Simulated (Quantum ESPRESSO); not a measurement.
**Run report: MoPd3, workfunction calculation (part 1 of 2)**

- system: MoPd3 (slab, 8 atoms in the cell)
- method: Kohn-Sham DFT of a periodic cell, PBE, unnamed-code NC SR PBE, no spin polarisation (Quantum ESPRESSO 7.5)

The structure derives from a Materials Project entry.

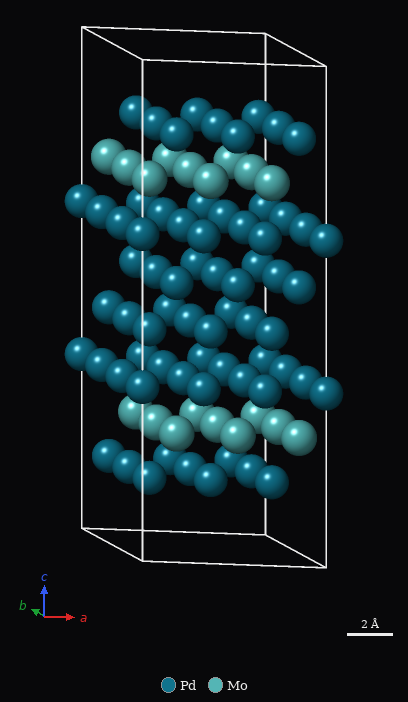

The input geometry (spheres-only view of the 3 × 3 repeat of the cell, with the vacuum cut short, seen slightly off an axis).

**Input**
```
&CONTROL
  calculation = 'scf'
  prefix = 'pwscf'
  outdir = './tmp'
  pseudo_dir = './pseudo'
  tprnfor = .true.
  disk_io = 'low'
/
&SYSTEM
  ibrav = 0
  celldm(1) = 8
  nat = 8
  ntyp = 2
  ecutwfc = 82
  nbnd = 86
  occupations = 'smearing'
  smearing = 'fd'
  degauss = 0.00367493
/
&ELECTRONS
  conv_thr = 8d-09
  electron_maxstep = 150
  mixing_beta = 0.3
  mixing_mode = 'local-TF'
/
ATOMIC_SPECIES
Pd   106.4200 Pd.upf
Mo    95.9500 Mo.upf
CELL_PARAMETERS alat
  0.6604253306403  -0.0000000000000   0.0000000000000
 -0.3302126653146   0.5719451136340   0.0000000000000
  0.0000000000000   0.0000000000000   7.2914872865168
ATOMIC_POSITIONS crystal
Pd     0.3333333333    0.6666666667    0.2429707647
Mo     0.6666666667    0.3333333333    0.3149971747
Pd     0.0000000000    0.0000000000    0.3870235846
Pd     0.3333333334    0.6666666667    0.4625543181
Pd     0.6666666667    0.3333333333    0.5374456819
Pd     0.0000000000    0.0000000000    0.6129764154
Mo     0.3333333334    0.6666666667    0.6850028253
Pd     0.6666666667    0.3333333333    0.7570292353
K_POINTS automatic
11 11 1 0 0 0
```

**File pp_density.in**
```
&INPUTPP
  prefix = 'pwscf'
  outdir = './tmp'
  filplot = 'density.dat'
  plot_num = 0
/
&PLOT
  nfile = 1
  filepp(1) = 'density.dat'
  iflag = 3
  output_format = 6
  fileout = 'density.cube'
/
```

**File pp_potential.in**
```
&INPUTPP
  prefix = 'pwscf'
  outdir = './tmp'
  filplot = 'potential.dat'
  plot_num = 11
/
&PLOT
  nfile = 1
  filepp(1) = 'potential.dat'
  iflag = 3
  output_format = 6
  fileout = 'potential.cube'
/
```

**File pp_elf.in**
```
&INPUTPP
  prefix = 'pwscf'
  outdir = './tmp'
  filplot = 'elf.dat'
  plot_num = 8
/
&PLOT
  nfile = 1
  filepp(1) = 'elf.dat'
  iflag = 3
  output_format = 6
  fileout = 'elf.cube'
/
```

Run on 2 threads of Arm Neoverse V2, 24 GiB of memory available, shared host.

Launched with:
```bash
OMP_NUM_THREADS=1 mpirun -n 2 pw.x -nk 2 -in pw.in > pw.out
OMP_NUM_THREADS=1 mpirun -n 1 pp.x -in pp_density.in > pp_density.out
OMP_NUM_THREADS=1 mpirun -n 1 pp.x -in pp_potential.in > pp_potential.out
OMP_NUM_THREADS=1 mpirun -n 1 pp.x -in pp_elf.in > pp_elf.out
```

**Output**
```
This program is part of the open-source Quantum ESPRESSO suite
     for quantum simulation of materials; please cite
         "P. Giannozzi et al., J. Phys.:Condens. Matter 21 395502 (2009);
         "P. Giannozzi et al., J. Phys.:Condens. Matter 29 465901 (2017);
         "P. Giannozzi et al., J. Chem. Phys. 152 154105 (2020);
          URL
     in publications or presentations arising from this work. More details at

     Message from routine setup:
     using ibrav=0 with symmetry is DISCOURAGED, use correct ibrav instead

     K-points division:     npool     =       2
     Subspace diagonalization in iterative solution of the eigenvalue problem:
     a serial algorithm will be used

     G-vector sticks info
     --------------------
     sticks:   dense  smooth     PW     G-vecs:    dense   smooth      PW
     Sum         637     637    187               141577   141577   22557

     Using Slab Decomposition

     bravais-lattice index     =            0
     lattice parameter (alat)  =       8.0000  a.u.
     unit-cell volume          =    1410.1463 (a.u.)^3
     number of atoms/cell      =            8
     number of atomic types    =            2
     number of electrons       =       136.00
     number of Kohn-Sham states=           86
     kinetic-energy cutoff     =      82.0000  Ry
     charge density cutoff     =     328.0000  Ry
     scf convergence threshold =      8.0E-09
     mixing beta               =       0.3000
     number of iterations used =            8  local-TF  mixing
     Exchange-correlation= PBE
                           (   1   4   3   4   0   0   0)

     celldm(1)=   8.000000  celldm(2)=   0.000000  celldm(3)=   0.000000
     celldm(4)=   0.000000  celldm(5)=   0.000000  celldm(6)=   0.000000

     crystal axes: (cart. coord. in units of alat)
               a(1) = (   0.660425  -0.000000   0.000000 )
               a(2) = (  -0.330213   0.571945   0.000000 )
               a(3) = (   0.000000   0.000000   7.291487 )

     reciprocal axes: (cart. coord. in units 2 pi/alat)
               b(1) = (  1.514176  0.874210 -0.000000 )
               b(2) = (  0.000000  1.748420 -0.000000 )
               b(3) = ( -0.000000 -0.000000  0.137146 )

     PseudoPot. # 1 for Pd read from file:
     Pd.upf
     Pseudo is Norm-conserving + core correction, Zval = 18.0
    unnamed make-channels, of a published file: Generated using ONCVPSP code by D. R.
     Using radial grid of 1252 points,  7 beta functions with:
                l(1) =   0
                l(2) =   0
                l(3) =   1
                l(4) =   1
                l(5) =   2
                l(6) =   2
                l(7) =   3

     PseudoPot. # 2 for Mo read from file:
     Mo.upf
     Pseudo is Norm-conserving + core correction, Zval = 14.0
    unnamed make-channels, of a published file: Generated using ONCVPSP code by D. R.
     Using radial grid of 1640 points,  7 beta functions with:
                l(1) =   0
                l(2) =   0
                l(3) =   1
                l(4) =   1
                l(5) =   2
                l(6) =   2
                l(7) =   3

     atomic species   valence    mass     pseudopotential
     Pd               18.00   106.42000     Pd( 1.00)
     Mo               14.00    95.95000     Mo( 1.00)

     12 Sym. Ops., with inversion, found

   Cartesian axes

     site n.     atom                  positions (alat units)
         1        Pd     tau(   1) = (  -0.0000000   0.3812967   1.7716182  )
         2        Mo     tau(   2) = (   0.3302127   0.1906484   2.2967979  )
         3        Pd     tau(   3) = (   0.0000000   0.0000000   2.8219775  )
         4        Pd     tau(   4) = (   0.0000000   0.3812967   3.3727089  )
         5        Pd     tau(   5) = (   0.3302127   0.1906484   3.9187784  )
         6        Pd     tau(   6) = (   0.0000000   0.0000000   4.4695097  )
         7        Mo     tau(   7) = (   0.0000000   0.3812967   4.9946894  )
         8        Pd     tau(   8) = (   0.3302127   0.1906484   5.5198690  )

     number of k points=    16  Fermi-Dirac smearing, width (Ry)=  0.0037
                       cart. coord. in units 2pi/alat
        k(    1) = (   0.0000000   0.0000000   0.0000000), wk =   0.0165289
        k(    2) = (   0.0000000   0.1589472   0.0000000), wk =   0.0991736
        k(    3) = (   0.0000000   0.3178945   0.0000000), wk =   0.0991736
        k(    4) = (   0.0000000   0.4768417   0.0000000), wk =   0.0991736
        k(    5) = (   0.0000000   0.6357889   0.0000000), wk =   0.0991736
        k(    6) = (   0.0000000   0.7947361   0.0000000), wk =   0.0991736
        k(    7) = (   0.1376523   0.2384208   0.0000000), wk =   0.0991736
        k(    8) = (   0.1376523   0.3973681   0.0000000), wk =   0.1983471
        k(    9) = (   0.1376523   0.5563153   0.0000000), wk =   0.1983471
        k(   10) = (   0.1376523   0.7152625   0.0000000), wk =   0.1983471
        k(   11) = (   0.1376523   0.8742098   0.0000000), wk =   0.0991736
        k(   12) = (   0.2753047   0.4768417   0.0000000), wk =   0.0991736
        k(   13) = (   0.2753047   0.6357889   0.0000000), wk =   0.1983471
        k(   14) = (   0.2753047   0.7947361   0.0000000), wk =   0.1983471
        k(   15) = (   0.4129570   0.7152625   0.0000000), wk =   0.0991736
        k(   16) = (   0.4129570   0.8742098   0.0000000), wk =   0.0991736

     Dense  grid:   141577 G-vectors     FFT dimensions: (  32,  32, 360)

     Initial potential from superposition of free atoms

     starting charge     135.9961, renormalised to     136.0000

     negative rho (up, down):  2.929E-05 0.000E+00
     Starting wfcs are   74 randomized atomic wfcs +   12 random wfcs

     Self-consistent Calculation

     iteration #  1     ecut=    82.00 Ry     beta= 0.30
     Davidson diagonalization with overlap
     ethr =  1.00E-02,  avg # of iterations =  6.8

     negative rho (up, down):  2.338E-03 0.000E+00

     total energy              =   -1905.96659370 Ry
     estimated scf accuracy    <      32.29935439 Ry

     iteration #  2     ecut=    82.00 Ry     beta= 0.30
     Davidson diagonalization with overlap
     ethr =  1.00E-02,  avg # of iterations =  1.0

     negative rho (up, down):  1.980E-03 0.000E+00

     total energy              =   -1906.41516559 Ry
     estimated scf accuracy    <       2.58745716 Ry

     iteration #  3     ecut=    82.00 Ry     beta= 0.30
     Davidson diagonalization with overlap
     ethr =  1.90E-03,  avg # of iterations =  1.0

     negative rho (up, down):  1.389E-03 0.000E+00

     total energy              =   -1906.37378067 Ry
     estimated scf accuracy    <       0.43564451 Ry

     iteration #  4     ecut=    82.00 Ry     beta= 0.30
     Davidson diagonalization with overlap
     ethr =  3.20E-04,  avg # of iterations =  3.0

     negative rho (up, down):  5.900E-04 0.000E+00

     total energy              =   -1906.34670056 Ry
     estimated scf accuracy    <       0.11502337 Ry

     iteration #  5     ecut=    82.00 Ry     beta= 0.30
     Davidson diagonalization with overlap
     ethr =  8.46E-05,  avg # of iterations =  4.5

     negative rho (up, down):  2.713E-04 0.000E+00

     total energy              =   -1906.35933486 Ry
     estimated scf accuracy    <       0.00613269 Ry

     iteration #  6     ecut=    82.00 Ry     beta= 0.30
     Davidson diagonalization with overlap
     ethr =  4.51E-06,  avg # of iterations =  6.8

     total energy              =   -1906.35924767 Ry
     estimated scf accuracy    <       0.00279837 Ry

     iteration #  7     ecut=    82.00 Ry     beta= 0.30
     Davidson diagonalization with overlap
     ethr =  2.06E-06,  avg # of iterations =  4.0

     total energy              =   -1906.35948081 Ry
     estimated scf accuracy    <       0.00175253 Ry

     iteration #  8     ecut=    82.00 Ry     beta= 0.30
     Davidson diagonalization with overlap
     ethr =  1.29E-06,  avg # of iterations =  1.0

     total energy              =   -1906.35950040 Ry
     estimated scf accuracy    <       0.00008422 Ry

     iteration #  9     ecut=    82.00 Ry     beta= 0.30
     Davidson diagonalization with overlap
     ethr =  6.19E-08,  avg # of iterations =  3.1

     total energy              =   -1906.35949092 Ry
     estimated scf accuracy    <       0.00011321 Ry

     iteration # 10     ecut=    82.00 Ry     beta= 0.30
     Davidson diagonalization with overlap
     ethr =  6.19E-08,  avg # of iterations =  2.2

     total energy              =   -1906.35949275 Ry
     estimated scf accuracy    <       0.00002256 Ry

     iteration # 11     ecut=    82.00 Ry     beta= 0.30
     Davidson diagonalization with overlap
     ethr =  1.66E-08,  avg # of iterations =  1.6

     total energy              =   -1906.35949373 Ry
     estimated scf accuracy    <       0.00001627 Ry

     iteration # 12     ecut=    82.00 Ry     beta= 0.30
     Davidson diagonalization with overlap
     ethr =  1.20E-08,  avg # of iterations =  1.9

     total energy              =   -1906.35949642 Ry
     estimated scf accuracy    <       0.00000275 Ry

     iteration # 13     ecut=    82.00 Ry     beta= 0.30
     Davidson diagonalization with overlap
     ethr =  2.02E-09,  avg # of iterations =  1.2

     total energy              =   -1906.35949854 Ry
     estimated scf accuracy    <       0.00000197 Ry

     iteration # 14     ecut=    82.00 Ry     beta= 0.30
     Davidson diagonalization with overlap
     ethr =  1.45E-09,  avg # of iterations =  2.3

     total energy              =   -1906.35949964 Ry
     estimated scf accuracy    <       0.00000021 Ry

     iteration # 15     ecut=    82.00 Ry     beta= 0.30
     Davidson diagonalization with overlap
     ethr =  1.55E-10,  avg # of iterations =  2.5

     total energy              =   -1906.35950008 Ry
     estimated scf accuracy    <       0.00000007 Ry

     iteration # 16     ecut=    82.00 Ry     beta= 0.30
     Davidson diagonalization with overlap
     ethr =  5.40E-11,  avg # of iterations =  2.5

     total energy              =   -1906.35950037 Ry
     estimated scf accuracy    <       0.00000003 Ry

     iteration # 17     ecut=    82.00 Ry     beta= 0.30
     Davidson diagonalization with overlap
     ethr =  2.03E-11,  avg # of iterations =  2.8

     negative rho (up, down):  3.932E-08 0.000E+00

     total energy              =   -1906.35950041 Ry
     estimated scf accuracy    <          9.6E-09 Ry

     iteration # 18     ecut=    82.00 Ry     beta= 0.30
     Davidson diagonalization with overlap
     ethr =  7.09E-12,  avg # of iterations =  2.3

     End of self-consistent calculation

          k = 0.0000 0.0000 0.0000 ( 17803 PWs)   bands (ev):

   -74.6303 -74.6303 -74.4546 -74.4546 -73.9902 -73.9707 -51.3418 -51.3418
   -40.5153 -40.5142 -40.2688 -40.2688 -40.1350 -40.1350 -40.1350 -40.1350
   -40.0111 -40.0111 -40.0111 -40.0111 -39.7419 -39.5993 -39.5993 -39.5825
   -39.5770 -39.5770 -25.5281 -25.5281 -24.7425 -24.7425 -24.7425 -24.7425
     2.8980   3.0695   3.7908   4.2071   4.5571   4.5796   4.6029   4.9464
     6.6848   6.8919   6.9232   6.9232   6.9235   6.9235   7.0917   7.0917
     7.0938   7.0938   7.3237   7.3567   7.3567   7.3607   7.3607   7.4194
     7.5727   7.8482   7.8482   7.9159   7.9159   8.3181   8.3181   8.3715
     8.3715   8.6154   8.8750   8.8750   9.4487   9.4487   9.6453   9.6453
     9.6923   9.6923   9.6965  10.4821  10.8371  12.0255  12.0255  12.0281
    12.0281  14.0406  14.4209  15.5711  16.9824  17.8242

          k = 0.0000 0.1589 0.0000 ( 17745 PWs)   bands (ev):

   -74.6280 -74.6279 -74.4522 -74.4522 -73.9875 -73.9687 -51.3285 -51.3285
   -40.5122 -40.5112 -40.2661 -40.2661 -40.1566 -40.1565 -40.1403 -40.1403
   -40.0325 -40.0325 -40.0164 -40.0164 -39.7378 -39.6235 -39.6052 -39.5971
   -39.5815 -39.5796 -25.5150 -25.5150 -24.8336 -24.8336 -24.7633 -24.7633
     3.1631   3.3349   4.0362   4.4455   4.7672   4.8013   4.8386   5.1450
     6.5387   6.6955   6.8219   6.8781   6.9373   6.9480   7.0683   7.0796
     7.1025   7.2173   7.2490   7.2510   7.3836   7.4409   7.4968   7.4984
     7.6391   7.6841   7.7413   7.8194   7.8904   7.9800   8.0546   8.2423
     8.3322   8.5766   8.8606   8.9324   9.2434   9.3918   9.4859   9.6164
     9.8368   9.8596  10.4134  10.4679  10.9659  11.9893  11.9923  12.5758
    12.7754  14.2790  14.6597  15.8018  17.1481  17.9578

          k = 0.0000 0.3179 0.0000 ( 17745 PWs)   bands (ev):

   -74.6217 -74.6217 -74.4460 -74.4460 -73.9803 -73.9635 -51.2928 -51.2928
   -40.5039 -40.5033 -40.2588 -40.2588 -40.2140 -40.2137 -40.1543 -40.1543
   -40.0896 -40.0896 -40.0305 -40.0305 -39.7299 -39.6810 -39.6471 -39.6208
   -39.5938 -39.5795 -25.4800 -25.4800 -25.0736 -25.0736 -24.8185 -24.8185
     3.8708   4.0217   4.6285   4.9908   5.2048   5.2892   5.4053   5.6142
     6.1900   6.3353   6.4721   6.5706   6.6041   6.6792   6.8843   7.0017
     7.0975   7.2525   7.3420   7.3914   7.4648   7.5151   7.5680   7.6216
     7.6680   7.7119   7.7388   7.8129   7.9545   8.0542   8.0854   8.1295
     8.3008   8.3840   8.6964   8.8600   9.0406   9.2627   9.5253   9.9623
    10.4586  10.4638  10.6885  11.0325  11.8907  11.8945  12.0575  13.5809
    14.0685  15.0134  15.3482  16.4899  17.5638  18.4723

          k = 0.0000 0.4768 0.0000 ( 17729 PWs)   bands (ev):

   -74.6136 -74.6136 -74.4378 -74.4378 -73.9706 -73.9569 -51.2455 -51.2455
   -40.4932 -40.4929 -40.2884 -40.2881 -40.2493 -40.2493 -40.1727 -40.1727
   -40.1639 -40.1639 -40.0489 -40.0489 -39.7582 -39.7476 -39.6782 -39.6409
   -39.6101 -39.5830 -25.4337 -25.4337 -25.3793 -25.3793 -24.8901 -24.8901
     4.6357   4.7186   5.0458   5.1358   5.2503   5.4058   5.6094   5.6518
     5.7803   6.0124   6.1542   6.3090   6.5983   6.6501   6.8905   6.9178
     7.2191   7.3423   7.3828   7.4152   7.4903   7.5251   7.8162   7.8807
     7.8959   7.9382   8.0775   8.1573   8.2337   8.3856   8.3864   8.4146
     8.4950   8.8111   8.9250   9.0751   9.5428   9.6338   9.7694  10.2044
    11.1713  11.4906  11.4914  11.7631  11.7696  12.0352  13.2740  14.6271
    15.3888  16.2150  16.3651  17.5840  18.1839  19.4281

          k = 0.0000 0.6358 0.0000 ( 17661 PWs)   bands (ev):
```

The Quantum ESPRESSO run behind this took 5.6 min (wall time) on 2 MPI ranks of Arm Neoverse V2. The machine was shared, so the time is rough.
